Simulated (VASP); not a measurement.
# PbO: density of states

Litharge (PbO) (space group P4/nmm, No. 129), with a = 3.990 Å and c = 5.046 Å. A PBEsol calculation by VASP (8 × 8 × 7 k-points). The cell was relaxed with PBEsol. Zero is the top of the valence band.

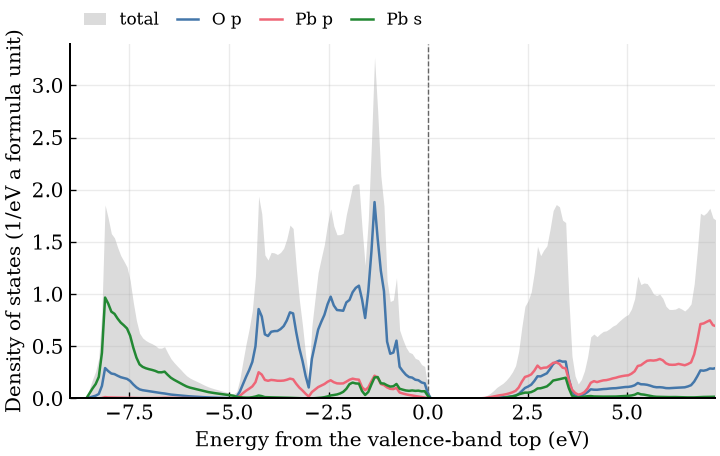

Between 0 and 1.21 eV the mesh has no states: that is the gap. The filled states reach without a break from zero down to about −8.5 eV and hold 8 electrons a formula unit; taken together they are mainly O p (about 40 %). The run's other 12 electrons a formula unit lie deeper. Gaps from PBEsol tend to be too small. The curves by orbital and the shares of the total count only what lies inside spheres round the atoms; the rest lies between them. No spin–orbit coupling is included, which for Pb changes the states noticeably. PbO is reported in other crystal structures too.

Cost of the run (VASP, SCF and DOS, PBEsol, PbO, 4 atoms, k-mesh 8×8×7, cutoff 520 eV): 34 s of wall time on 4 MPI ranks of Intel Xeon 6975P-C (Granite Rapids), shared host.
